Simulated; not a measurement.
# Bands of CdCl₂ along high-symmetry lines

CdCl₂ in the trigonal space group P3̄m1, with a = 3.764 Å and c = 5.660 Å. The plot shows bands computed with LDA (a plane-wave cutoff of 420 eV and 8 × 8 × 4 k-points). Dots are the computed points. Zero is the top of the valence band.

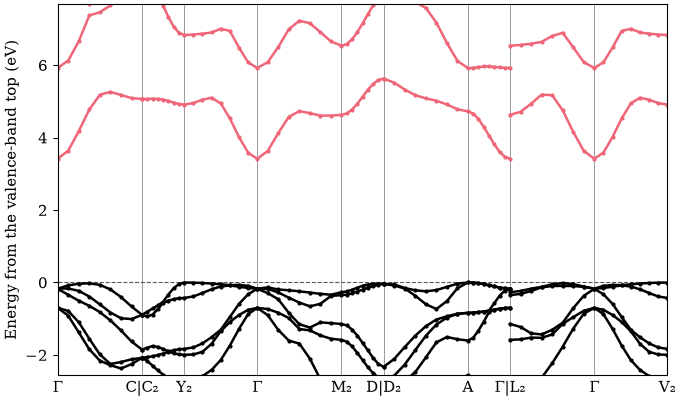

On the lines shown, the highest filled state is at A, the lowest empty one at Γ. That makes an indirect gap of 3.41 eV. Vertical transitions start at 3.58 eV, at Γ. Another maximum, at Y₂ and V₂, lies only 3 meV lower. LDA as a rule gives too small a gap, so the measured one is probably larger. The run leaves out spin–orbit coupling, which splits some of these bands by up to a few tenths of an eV. This is not the usual form of CdCl₂, which has the space group R3̄m.

Measured cost of the runs behind these results (LDA, CdCl2, 3 atoms, k-mesh 8×8×4, cutoff 420 eV), all on 2 threads of Arm Neoverse N1, shared host:

| run | dense mesh | wall time |
| --- | --- | --- |
| cell relaxation | – | 17 s |
| SCF, dense-mesh levels and bands, from a saved state | 10×10×6 | 20 s |
